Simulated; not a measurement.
# Optical absorption of Cs₂AgBiBr₆ by PBEsol, r²SCAN and LDA

Cs₂AgBiBr₆, cubic, space group Fm3̄m (No. 225), with a = 11.232 Å. The same cell was run with PBEsol, r²SCAN and LDA on 4 × 4 × 4 k-points with the bands interpolated in between, for independent particles. The plot shows ε₂.

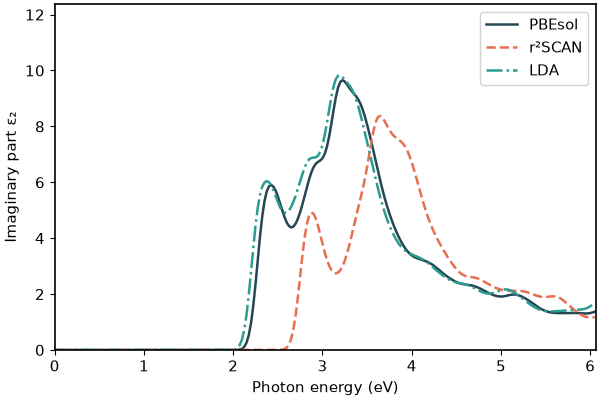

| functional | smallest vertical gap (eV) | ε∞ |
| --- | --- | --- |
| PBEsol | 2.27 | 5.77 |
| r²SCAN | 2.75 | 4.83 |
| LDA | 2.21 | 5.96 |

r²SCAN opens the widest vertical gap, 2.75 eV, 0.54 eV more than LDA, and has the lowest ε∞. The attraction between electron and hole is left out; it would move strength to lower energies. Local fields are left out. With PBEsol the smallest gap of all, 1.17 eV, is indirect; the weak absorption that sets in there needs phonons and is missing here. These functionals as a rule give too small a gap, while the missing spin–orbit coupling, sizeable for Bi, as a rule widens it.

Values given without a source come from calculations.

What the underlying runs cost (SCF, optical response and bands, Cs2AgBiBr6, 10 atoms, k-mesh 4×4×4, dense mesh 4×4×4), all on 4 threads of Intel Xeon Platinum 8375C at 2.90GHz (Ice Lake), shared host:

| level | cutoff | wall time |
| --- | --- | --- |
| PBEsol | 420 eV | 35 s |
| LDA | 420 eV | 35 s |
| r2SCAN | 500 eV | 62 s |
